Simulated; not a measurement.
# Magnetic state of GdSn3 from several starts

Wanted: the moments of GdSn3 and the energy of each order that was tried.

Calculated with an electronic-structure code; PBEsol with U = 6 eV on Gd f; plane-wave spin-polarised DFT, collinear, default PAW files, self-consistent single point.

## Step 1: The starting structure

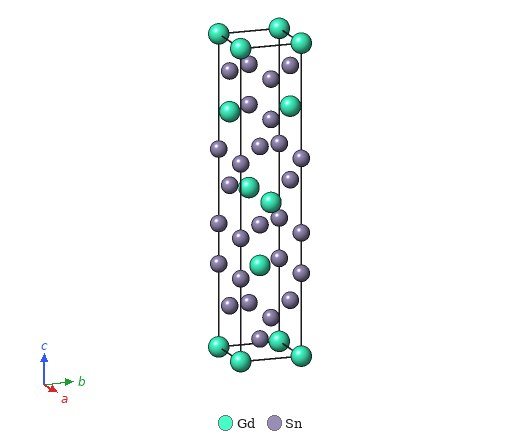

Start, viewed slightly off an axis; gadolinium teal, tin purple. This picture shows the conventional cell, with its axes. Some periodic images of atoms are drawn too.

## Step 2: Start 1: ferro ++

The first start has every moment pointing the same way.

input.yaml

```yaml
crystal:
  lattice:
    - [4.3552, 0.0, 0.0]
    - [0.0, 2.20195, 11.022]
    - [0.0, -2.20195, 11.022]
  atoms:
    - { symbol: Gd, position: [0.5, 0.775, 0.775], spin: 7.0 }
    - { symbol: Gd, position: [0.0, 0.0, 0.0], spin: 7.0 }
    - { symbol: Sn, position: [0.5, 0.905, 0.905] }
    - { symbol: Sn, position: [0.0, 0.265, 0.265] }
    - { symbol: Sn, position: [0.5, 0.155, 0.155] }
    - { symbol: Sn, position: [0.0, 0.632, 0.632] }
    - { symbol: Sn, position: [0.5, 0.54, 0.54] }
    - { symbol: Sn, position: [0.0, 0.394, 0.394] }
magnetization:
  spin_polarized: true
kpoints:
  mp_grid: { grid: [10, 10, 10] }
hamiltonian:
  xc: pbesol
  hubbard:
    sites: [{ species: Gd, l: f, u_eff: 6.0 }]
    projectors: ortho-atomic
scf:
  occupations: { method: fermi_dirac, width: 0.1 }
  lower_state_search: "off"
checkpoint:
  write: ground.run
  compress: false
  write_wavefunctions: false
  write_every: 100000
```

On the command line:

```sh
> dft run input.yaml --threads 4 --pin off --max-ram 8192MiB --backend cpu --events-out ev --progress --plain --runs-dir out
```

Numbers of over 12 decimals in the logs are rounded to 6 here.

Output:

```text
basis.fft_grid_basis auto: the FFT boxes are laid along the combinations [[1, 0, 0], [0, 1, -1], [0, 0, 1]] of the cell's own vectors, 4.355, 4.404 and 11.240 Å long. The dense box has 30×30×80 points. Along the cell's own vectors, as sized, it would have 30×80×80, 2.67 times as many. Of the 4 symmetry operations that the crystal satisfies within crystal.symmetry.tolerance (time reversal apart; of a slab, those that  [...]
Engine: dft, x86_64-unknown-linux-gnu
Pseudopotentials: kind: paw
Pseudopotential: Gd, paw, valence charge 18, recommended cutoff 420 eV (normal), Gd.paw
Pseudopotential: Sn, paw, valence charge 14, recommended cutoff 420 eV (normal), Sn.paw
Functional definition: PBEsol
  exchange = pbesol_x
  correlation = pbesol_c
Crystal: 8 atoms, lattice volume = 211.400 Å³
Basis set: ecut = 420 eV, 4161 PW (Γ), FFT grids on a1, a2−a3, a3
Bands: 81, of which v1, the nominal top of the filled ones, is band 60 counted from 1 (59 counted from 0)
Symmetry: 4 space group operations
Space group: Amm2 (ITA 38), of the structure as read, at distance tolerance 6.0e-5 Å
Magnetic group: BNS 38.187 (UNI 285), of the structure as read, at distance tolerance 6.0e-5 Å
k-points: 186 of 1000 (time reversal used)
Non-local potential: Gd, projectors of the file, l = 0: 3, l = 1: 2, l = 2: 2, l = 3: 3
Non-local potential: Sn, projectors of the file, l = 0: 2, l = 1: 2, l = 2: 2, l = 3: 2
PAW form: soft (Blöchl's): semilocal exchange-correlation on the pseudo side does not see the compensation charge
PAW frozen core: Gd, regenerated for the run's functional, and the local potential with it (the file was generated under x = pbe(κ = 0.804, μ = 0.219515), c = pbe(β = 0.066725))
PAW frozen core: Sn, regenerated for the run's functional, and the local potential with it (the file was generated under x = pbe(κ = 0.804, μ = 0.219515), c = pbe(β = 0.066725))
PAW one-centre angular grid: Gd, 590 points (default); XC on 64 Gauss nodes
PAW one-centre angular grid: Sn, 590 points (default); XC on 64 Gauss nodes
Initial density: superposition of atomic densities (chi_scale 0.1, normalization cell, long waves kept (reshape's long-wave potential 0.18 eV rms))
Starting moments: Σ|m| = 14 μB on 2 of 8 sites
Initial wavefunctions: pseudopotential atomic-orbital guess
Functional: x = pbesol(κ = 0.804, μ = 0.123457), c = pbesol(β = 0.046)
SCF iter   1: F=—  HF=-54154.037375 eV  |F-HF|=—  |Δ(HF+E_count)|=         —  Δρ=1.63e-1 (↑1.38e-1 ↓1.63e-1)  dr2=2.02e1  dr2_m=4.32e1  M=15.512 μB ∫|m|=15.862 μB  β_m=1.00  ethr=3.10e-3  ⟨swp⟩=6.4  Hψ=116998  notcnv=0  defer=55
preconditioner: auto → Kerker (q_TF=auto, 2.483 Å⁻¹)  [metal: Δε(μ)=0.001 eV  Ē_g=16.540 eV  σ=0.100 eV  W_gap=0.00  n_scr=62 (ndim 8)  ℏωp=27.5 eV  f_vac=0.000  D(μ)=5.05/eV (n_scr^D=36)]
spin=Collinear: Kerker preconditioning applied to the charge; magnetization (m = ρ↑ − ρ↓) channel mixes plain (no charge-response kernel on spin).
SCF iter   2: F=—  HF=-54145.068445 eV  |F-HF|=—  |Δ(HF+E_count)|=    8.97e0  Δρ=2.42e-2 (↑1.46e-2 ↓2.42e-2)  dr2=1.21e1  dr2_m=2.02e-1  M=14.810 μB ∫|m|=15.229 μB  β_m=0.30  ethr=3.10e-3  ⟨swp⟩=2.2  Hψ=64528  notcnv=0  defer=694
SCF iter   3: F=—  HF=-54151.268575 eV  |F-HF|=—  |Δ(HF+E_count)|=    6.20e0  Δρ=1.54e-2 (↑1.54e-2 ↓1.10e-2)  dr2=6.47e-1  dr2_m=2.95e-1  M=14.681 μB ∫|m|=14.979 μB  β_m=0.30  ethr=3.10e-3  ⟨swp⟩=3.9  Hψ=77320  notcnv=0  defer=687
SCF iter   4: F=—  HF=-54154.024859 eV  |F-HF|=—  |Δ(HF+E_count)|=    2.76e0  Δρ=1.02e-2 (↑1.02e-2 ↓6.93e-3)  dr2=1.72e-1  dr2_m=1.29e-1  M=14.649 μB ∫|m|=14.917 μB  β_m=0.30  ethr=5.39e-4  ⟨swp⟩=2.9  Hψ=66902  notcnv=0  defer=665
SCF iter   5: F=—  HF=-54155.352919 eV  |F-HF|=—  |Δ(HF+E_count)|=    1.33e0  Δρ=5.78e-3 (↑5.78e-3 ↓4.94e-3)  dr2=3.06e-2  dr2_m=5.12e-2  M=14.635 μB ∫|m|=14.885 μB  β_m=0.30  ethr=1.44e-4  ⟨swp⟩=2.5  Hψ=61758  notcnv=0  defer=667
SCF iter   6: F=—  HF=-54156.008435 eV  |F-HF|=—  |Δ(HF+E_count)|=   6.56e-1  Δρ=4.21e-3 (↑4.21e-3 ↓3.21e-3)  dr2=4.72e-3  dr2_m=2.60e-2  M=14.622 μB ∫|m|=14.863 μB  β_m=0.30  ethr=2.55e-5  ⟨swp⟩=2.0  Hψ=52324  notcnv=0  defer=662
SCF iter   7: F=—  HF=-54156.335657 eV  |F-HF|=—  |Δ(HF+E_count)|=   3.27e-1  Δρ=2.60e-3 (↑2.60e-3 ↓2.21e-3)  dr2=1.80e-3  dr2_m=1.10e-2  M=14.602 μB ∫|m|=14.836 μB  β_m=0.30  ethr=3.93e-6  ⟨swp⟩=2.0  Hψ=59063  notcnv=0  defer=655
Mixer restart at iter 7: flushing history
spin-set hold released at iteration 7 (site moments contracting): the magnetisation degrees of freedom join the quasi-Newton model from the next iteration; the mixer history was flushed
SCF iter   8: F=—  HF=-54156.498327 eV  |F-HF|=—  |Δ(HF+E_count)|=   1.63e-1  Δρ=1.72e-3 (↑1.72e-3 ↓1.47e-3)  dr2=1.01e-3  dr2_m=4.79e-3  M=14.586 μB ∫|m|=14.814 μB  β_m=0.65  ethr=1.50e-6  ⟨swp⟩=2.0  Hψ=56115  notcnv=0  defer=655
SCF iter   9: F=—  HF=-54156.660414 eV  |F-HF|=—  |Δ(HF+E_count)|=   1.62e-1  Δρ=3.44e-4 (↑3.44e-4 ↓2.09e-4)  dr2=2.37e-4  dr2_m=1.35e-4  M=14.544 μB ∫|m|=14.753 μB  β_m=0.82  ethr=8.38e-7  ⟨swp⟩=2.8  Hψ=65234  notcnv=0  defer=656
SCF iter  10: F=—  HF=-54156.660520 eV  |F-HF|=—  |Δ(HF+E_count)|=   1.05e-4  Δρ=1.00e-4 (↑1.00e-4 ↓6.36e-5)  dr2=7.47e-5  dr2_m=8.32e-6  M=14.539 μB ∫|m|=14.745 μB  β_m=0.91  ethr=1.98e-7  ⟨swp⟩=2.0  Hψ=51901  notcnv=0  defer=656
SCF iter  11: F=—  HF=-54156.660414 eV  |F-HF|=—  |Δ(HF+E_count)|=   1.06e-4  Δρ=2.33e-5 (↑2.33e-5 ↓2.05e-5)  dr2=1.56e-5  dr2_m=9.93e-8  M=14.536 μB ∫|m|=14.740 μB  β_m=0.93  ethr=6.23e-8  ⟨swp⟩=2.0  Hψ=37147  notcnv=0  defer=659
SCF iter  12: F=—  HF=-54156.660413 eV  |F-HF|=—  |Δ(HF+E_count)|=   6.34e-7  Δρ=2.57e-5 (↑2.57e-5 ↓1.17e-5)  dr2=6.63e-6  dr2_m=1.73e-7  M=14.536 μB ∫|m|=14.740 μB  β_m=0.79  ethr=1.30e-8  ⟨swp⟩=2.0  Hψ=51882  notcnv=0  defer=659
SCF iter  13: F=—  HF=-54156.660412 eV  |F-HF|=—  |Δ(HF+E_count)|=   1.83e-6  Δρ=9.52e-6 (↑9.52e-6 ↓5.18e-6)  dr2=1.51e-6  dr2_m=3.23e-8  M=14.535 μB ∫|m|=14.740 μB  β_m=0.84  ethr=5.53e-9  ⟨swp⟩=2.0  Hψ=39114  notcnv=0  defer=659
SCF iter  14: F=—  HF=-54156.660411 eV  |F-HF|=—  |Δ(HF+E_count)|=   3.60e-7  Δρ=2.15e-6 (↑2.15e-6 ↓1.47e-6)  dr2=1.01e-7  dr2_m=2.04e-9  M=14.535 μB ∫|m|=14.740 μB  β_m=0.90  ethr=1.26e-9  ⟨swp⟩=1.9  Hψ=36097  notcnv=0  defer=658
SCF iter  15: F=-54156.660411 eV  HF=-54156.660411 eV  |F-HF|=7.29e-9  |Δ(HF+E_count)|=   2.85e-8  Δρ=6.04e-7 (↑6.04e-7 ↓5.56e-7)  dr2=6.26e-9  dr2_m=2.05e-10  M=14.535 μB ∫|m|=14.740 μB  ethr=8.33e-11  ⟨swp⟩=2.6  Hψ=56210  notcnv=0
SCF 1 converged in 15 iterations: F = -54156.660411 eV  dr2 = 6.26e-9
  greatest PAW one-centre occupation: 0.998 electrons in one spin orbital (limit 2), on the Gd atom at site 0 (counted from 0), in its partial waves of l = 0
SCF converged after 15 iterations
Magnetization: 14.5352 μB (67.2676 up, 52.7324 down)
Absolute magnetization: 14.7374 μB (∫|ρ↑−ρ↓|, with the PAW one-centre terms)
Spin contamination: 0.1131 ħ² per cell (⟨S²⟩ above its minimum at these occupations)
Per-site moments (μB) at R_I (Å): [(7.076786, 1.182110), (7.123551, 1.246237), (0.011725, 1.182110), (-0.00815044, 1.173016), (-0.00452315, 1.294461), (-0.00252779, 1.227485), (0.000158635, 1.227485), (-0.00811359, 1.173016)]
Free energy (F): -54156.660411 eV
Harris-Foulkes:  -54156.660411 eV  (|F-HF|=7.29e-9)
Internal energy: -54156.503497 eV  (E = F + TS)
E sigma→0 (E₀):  -54156.581954 eV
Entropy (-TS):   -0.156914 eV (-19.614 meV/atom)
Fermi energy:    12.187478 eV
--- Per-component energies (eV) ---
  E_band       = -485.602244
  E_kinetic    = 1943.991389
  E_local      = -8963.489151  (includes V_loc(G=0)·N_el)
  E_nonlocal   = 391.670139
  E_hartree    = 4806.650540
  E_xc         = -2746.740890
  E_vxc        = -1096.694120  (∫ρ·V_xc dr)
  E_hubbard    = 0.180538  (on-site DFT+U / exact-exchange correction)
  E_vhub       = -41.739565  (the Hubbard potential's part of the band-sum identity)
  E_paw        = -37078.924371  (= ΣΔE_a)
  E_vpaw       = -2332.644173  (= ΣTr[D̂ρ^β])
  E_aug_tail   = -0.000002  (compensation charges beyond the density's cutoff)
  E_ewald      = -12512.873069
  E_core_change = 3.031380  (= ΣΔE_core)
  E_smearing   = -0.156914  (= −TS)
  E_closure    = 0.000000  (closes the sum)
  Σ components = -54156.660411   (vs F -54156.660411, Δ=0.00e0)
Occupation matrices written to <dir>
```

The job ended after 3.1 min (4 threads of Intel Xeon Platinum 8124M at 3.00GHz (Skylake/Cascade Lake), shared host; peak memory 4.7 GiB; 12 min of CPU time).

In the SCF lines HF is the Harris–Foulkes energy and dr2 the Hartree energy of the density residual, in eV; the loop may stop once dr2 is under the threshold and the program's other checks hold. Hψ counts applications of the Hamiltonian.

Site moment by atom:

```csv
atom,site moment (μB)
Gd1,7.08
Gd2,7.12
Sn3,0.01
Sn4,-0.01
Sn5,0.00
Sn6,0.00
Sn7,0.00
Sn8,-0.01
```

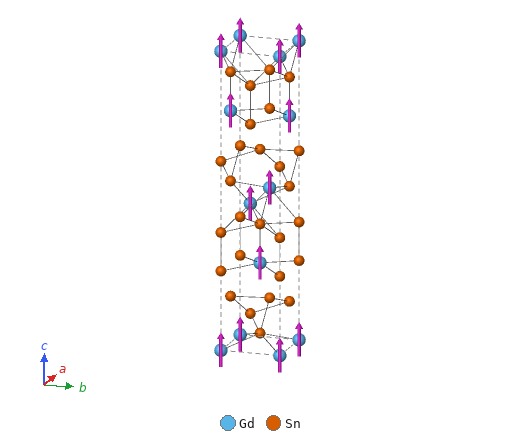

Site moment as arrows, the longest 7.12 μB. Up and down stand for the sign. Arrows give size and sign along the axis of quantisation, drawn up and down the page. Some periodic images of atoms are drawn too.

The run ends ferromagnetic, with moments up to 7.12 μB.

## Step 3: Run 2 (antiferro q=(1/2,0,0) +−+−)

Wavevectors q are in fractions of the reciprocal vectors of the first cell as typed.

Now an order with opposed moments, at the same cutoff and smearing.

This order needs a doubled cell of 16 atoms.

input.yaml, the sections that differ from step 2:

```yaml
crystal:
  lattice:
    - [8.7104, 0.0, 0.0]
    - [0.0, 2.20195, 11.022]
    - [0.0, -2.20195, 11.022]
  atoms:
    - { symbol: Gd, position: [0.25, 0.775, 0.775], spin: 7.0 }
    - { symbol: Gd, position: [0.75, 0.775, 0.775], spin: -7.0 }
    - { symbol: Gd, position: [0.0, 0.0, 0.0], spin: 7.0 }
    - { symbol: Gd, position: [0.5, 0.0, 0.0], spin: -7.0 }
    - { symbol: Sn, position: [0.25, 0.905, 0.905] }
    - { symbol: Sn, position: [0.75, 0.905, 0.905] }
    - { symbol: Sn, position: [0.0, 0.265, 0.265] }
    - { symbol: Sn, position: [0.5, 0.265, 0.265] }
    - { symbol: Sn, position: [0.25, 0.155, 0.155] }
    - { symbol: Sn, position: [0.75, 0.155, 0.155] }
    - { symbol: Sn, position: [0.0, 0.632, 0.632] }
    - { symbol: Sn, position: [0.5, 0.632, 0.632] }
    - { symbol: Sn, position: [0.25, 0.54, 0.54] }
    - { symbol: Sn, position: [0.75, 0.54, 0.54] }
    - { symbol: Sn, position: [0.0, 0.394, 0.394] }
    - { symbol: Sn, position: [0.5, 0.394, 0.394] }
kpoints:
  mp_grid: { grid: [5, 10, 10] }
# magnetization, hamiltonian, scf, checkpoint: as in step 2
```

Output:

```text
basis.fft_grid_basis auto: the FFT boxes are laid along the combinations [[1, 0, 0], [0, 1, -1], [0, 0, 1]] of the cell's own vectors, 8.710, 4.404 and 11.240 Å long. The dense box has 60×30×80 points. Along the cell's own vectors, as sized, it would have 60×80×80, 2.67 times as many. Of the 2 symmetry operations that the crystal satisfies within crystal.symmetry.tolerance (time reversal apart; of a slab, those that  [...]
Engine: dft, x86_64-unknown-linux-gnu
Pseudopotentials: kind: paw
Pseudopotential: Gd, paw, valence charge 18, recommended cutoff 420 eV (normal), Gd.paw
Pseudopotential: Sn, paw, valence charge 14, recommended cutoff 420 eV (normal), Sn.paw
Functional definition: PBEsol
  exchange = pbesol_x
  correlation = pbesol_c
Error: memory limit exceeded: the `cold-start seed` phase needs 9.20 GiB against the run's memory maximum of 8.00 GiB; largest carriers: wavefunctions 5.59 GiB, hubbard atomic tables 3.06 GiB, unmodelled-tail allowance 0.36 GiB, ion tables 0.08 GiB, plane-wave basis 0.07 GiB; a later phase of this entry needs more than this one; wavefunction blocks cannot be spilled: the DFT+U terms tabulate every k-point at once
with nothing else changed it takes a maximum of at least 9.20 GiB, with nothing to spare, and 10.12 GiB leaves up to a tenth: --max-ram 10.12GiB where that set the maximum, else more of the term that did, and with no share typed, where 10.12 GiB is over 0.88 of the host's memory or its container's limit, a share of 0.88 or more that holds the maximum too (--max-ram-frac F), where one does; The budget is ten elevenths [...]
```

Elapsed: 12 s, on 4 threads; peak memory 3.6 GiB.

The input was rejected at the start.

The program's message: “Error: memory limit exceeded: the `cold-start seed` phase needs 9.20 GiB against the run's memory maximum of 8.00 GiB; largest carriers: wavefunctions 5.59 GiB, hubbard atomic tables 3.06 GiB, unmodel …”

The program's reason: memory limit exceeded: the `cold-start seed` phase needs 9.20 GiB against the run's memory maximum of 8.00 GiB.

## Step 4: Start 3: antiferro q=(1/2,0,1/2) +−+−

The cell is doubled to 16 atoms to hold this order.

input.yaml, the sections that differ from step 3:

```yaml
crystal:
  lattice:
    - [8.7104, 0.0, 0.0]
    - [0.0, 2.20195, 11.022]
    - [4.3552, -2.20195, 11.022]
  atoms:
    - { symbol: Gd, position: [0.8625, 0.775, 0.775], spin: 7.0 }
    - { symbol: Gd, position: [0.3625, 0.775, 0.775], spin: -7.0 }
    - { symbol: Gd, position: [0.0, 0.0, 0.0], spin: 7.0 }
    - { symbol: Gd, position: [0.5, 0.0, 0.0], spin: -7.0 }
    - { symbol: Sn, position: [0.7975, 0.905, 0.905] }
    - { symbol: Sn, position: [0.2975, 0.905, 0.905] }
    - { symbol: Sn, position: [0.8675, 0.265, 0.265] }
    - { symbol: Sn, position: [0.3675, 0.265, 0.265] }
    - { symbol: Sn, position: [0.1725, 0.155, 0.155] }
    - { symbol: Sn, position: [0.6725, 0.155, 0.155] }
    - { symbol: Sn, position: [0.684, 0.632, 0.632] }
    - { symbol: Sn, position: [0.184, 0.632, 0.632] }
    - { symbol: Sn, position: [0.98, 0.54, 0.54] }
    - { symbol: Sn, position: [0.48, 0.54, 0.54] }
    - { symbol: Sn, position: [0.803, 0.394, 0.394] }
    - { symbol: Sn, position: [0.303, 0.394, 0.394] }
# magnetization, kpoints, hamiltonian, scf, checkpoint: as in step 3
```

Output:

```text
Engine: dft, x86_64-unknown-linux-gnu
Pseudopotentials: kind: paw
Pseudopotential: Gd, paw, valence charge 18, recommended cutoff 420 eV (normal), Gd.paw
Pseudopotential: Sn, paw, valence charge 14, recommended cutoff 420 eV (normal), Sn.paw
Functional definition: PBEsol
  exchange = pbesol_x
  correlation = pbesol_c
Error: memory limit exceeded: the `cold-start seed` phase needs 16.09 GiB against the run's memory maximum of 8.00 GiB; largest carriers: wavefunctions 9.99 GiB, hubbard atomic tables 5.46 GiB, unmodelled-tail allowance 0.36 GiB, plane-wave basis 0.14 GiB, ion tables 0.10 GiB; a later phase of this entry needs more than this one; wavefunction blocks cannot be spilled: the DFT+U terms tabulate every k-point at once
with nothing else changed it takes a maximum of at least 16.10 GiB, with nothing to spare, and 17.71 GiB leaves up to a tenth: --max-ram 17.71GiB where that set the maximum, else more of the term that did, and with no share typed, where 17.71 GiB is over 0.88 of the host's memory or its container's limit, a share of 0.88 or more that holds the maximum too (--max-ram-frac F), where one does; The budget is ten eleventh [...]
```

Wall time 22 s (4 threads); peak memory 6.1 GiB.

The input was rejected at the start.

The program's message: “Error: memory limit exceeded: the `cold-start seed` phase needs 16.09 GiB against the run's memory maximum of 8.00 GiB; largest carriers: wavefunctions 9.99 GiB, hubbard atomic tables 5.46 GiB, unmode …”

The program's reason: memory limit exceeded: the `cold-start seed` phase needs 16.09 GiB against the run's memory maximum of 8.00 GiB.

## Step 5: Start 4: antiferro +−

The density is converged from the given moments; the state reached depends on that start.

input.yaml, the sections that differ from step 4:

```yaml
crystal:
  lattice:
    - [4.3552, 0.0, 0.0]
    - [0.0, 2.20195, 11.022]
    - [0.0, -2.20195, 11.022]
  atoms:
    - { symbol: Gd, position: [0.5, 0.775, 0.775], spin: 7.0 }
    - { symbol: Gd, position: [0.0, 0.0, 0.0], spin: -7.0 }
    - { symbol: Sn, position: [0.5, 0.905, 0.905] }
    - { symbol: Sn, position: [0.0, 0.265, 0.265] }
    - { symbol: Sn, position: [0.5, 0.155, 0.155] }
    - { symbol: Sn, position: [0.0, 0.632, 0.632] }
    - { symbol: Sn, position: [0.5, 0.54, 0.54] }
    - { symbol: Sn, position: [0.0, 0.394, 0.394] }
kpoints:
  mp_grid: { grid: [10, 10, 10] }
# magnetization, hamiltonian, scf, checkpoint: as in step 4
```

Output:

```text
[...]
Crystal: 8 atoms, lattice volume = 211.400 Å³
Basis set: ecut = 420 eV, 4161 PW (Γ), FFT grids on a1, a2−a3, a3
Bands: 81, of which v1, the nominal top of the filled ones, is band 60 counted from 1 (59 counted from 0)
Symmetry: 4 space group operations
[...]
k-points: 186 of 1000 (time reversal used)
[...]
Per-site moments (μB) at R_I (Å): [(7.075618, 1.182110), (-7.120716, 1.246237), (0.00132476, 1.182110), (-0.013328, 1.173016), (0.00614798, 1.294461), (0.000507543, 1.227485), (0.00845371, 1.227485), (-0.00228258, 1.173016)]
Free energy (F): -54156.659281 eV
[...]
Internal energy: -54156.504491 eV  (E = F + TS)
E sigma→0 (E₀):  -54156.581886 eV
Entropy (-TS):   -0.154790 eV (-19.349 meV/atom)
Fermi energy:    12.180323 eV
[...]
Occupation matrices written to <dir>
[key lines of the parts left out:]
SCF converged after 16 iterations
Magnetization: -0.0319 μB (59.9841 up, 60.0159 down)
```

It took 3.7 min on 4 threads; peak memory 4.8 GiB.

The run ends antiferromagnetic, with moments up to 7.12 μB, 0.141 meV an atom above the first run in free energy.

## Step 6: Energies of the orders

Lowest of the starts tried; no proof of the ground state. Ranking, by row:

```csv
typed order,final state,order kept,energy over the lowest (meV an atom),energy (meV a magnetic atom),largest moment (μB),net moment (μB a cell),atoms
ferro ++,ferromagnetic,yes,0,0,7.124,14.54,8
antiferro +-,antiferromagnetic,yes,0.141,0.565,7.121,-0.032,8
```

## Step 7: Summary of results

| Item | Value |
| --- | --- |
| lowest state found | ferromagnetic (typed ferro ++) |
| largest site moment in that state | 7.12 μB |
| net moment a cell in that state | 14.5 μB |
| next state | antiferromagnetic, 0.565 meV a magnetic atom higher |

Of the runs that finished, the ferromagnetic state from the start «ferro ++» lies lowest, with moments up to 7.12 μB, 0.57 meV a magnetic atom below the next, an antiferromagnetic state. The two lowest states lie so close that the mesh, the functional or spin–orbit coupling could swap them. The moments on Gd change by no more than 1 % between the orders, so they keep their size. Not in the ranking, since the run did not finish: «antiferro q=(1/2,0,0) +−+−» and «antiferro q=(1/2,0,1/2) +−+−». These are free energies at a smearing of 0.1 eV; extrapolated to zero width the step to the next state is 0.0340 meV a magnetic atom.

What this leaves open: Only free energies at a smearing of 0.1 eV are compared; with states at the Fermi level the differences shift at zero width. Only 2 distinct collinear end states were compared; further patterns, canted and longer-period orders are not in the ranking. The cell is a database entry; whether it is the phase that this substance takes at low temperature was not checked, so the results belong to this structure alone. The program's own search for lower states was off in the run that this rests on. The 4f shell is half filled, so it carries no orbital moment to first order.

[Logs and program files are shortened in this print: banners, set-up blocks, solver, clock and traceback lines can be left out without a mark of their own.]

[Logs are printed without paths, hosts, clocks, repeated set-up lines and the standing remarks that a program may print on its own settings, such as how far it seeks lower states.]

[Hosts, paths, dates, database ids (printed as entryN), source tags and the programs' standing remarks are cut or masked in the printed files.]

[Where a cell is said to come from a database of computed structures, the database is the Materials Project.]
